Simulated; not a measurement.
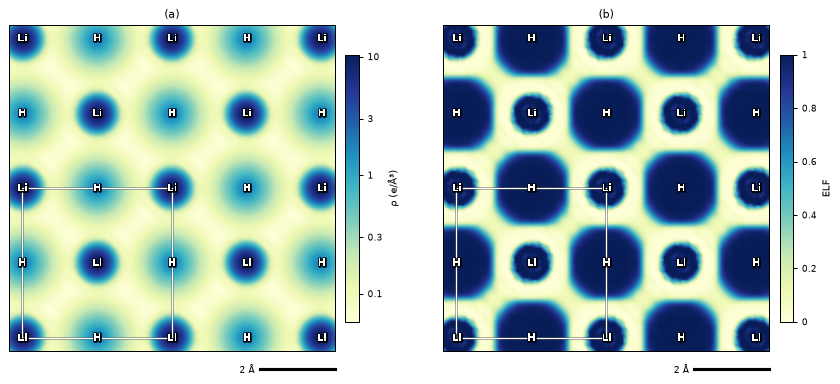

Figure 1: LiH. (a) valence charge density (pseudo); (b) electron localisation function on the (001) plane of the conventional cell.

Space group Fm-3m.

Theory: Kohn-Sham DFT of a periodic cell, r2SCAN0, JTH PAW.

Interpret the plot.

Answer. The section cuts through Li and H sites.
Li–H (2.01 Å): ρ is about 0.12 e/Å³ halfway; the ELF climbs to about 1 towards the hydrogen; an ionic contact to a hydride ion.
Between the atoms the lowest density in this plane is 0.06 e/Å³.

Does the calculation give a band gap?

Answer. It is gapped, with a Kohn–Sham gap of 5.6 eV on the k-point mesh (the band edges may lie off the mesh, which would make the gap smaller).

Timing: the run behind this (2 atoms in its input) took 28 s of wall time on 2 threads of Arm Neoverse V1. The host was shared, so the time is rough. The program was a development build.
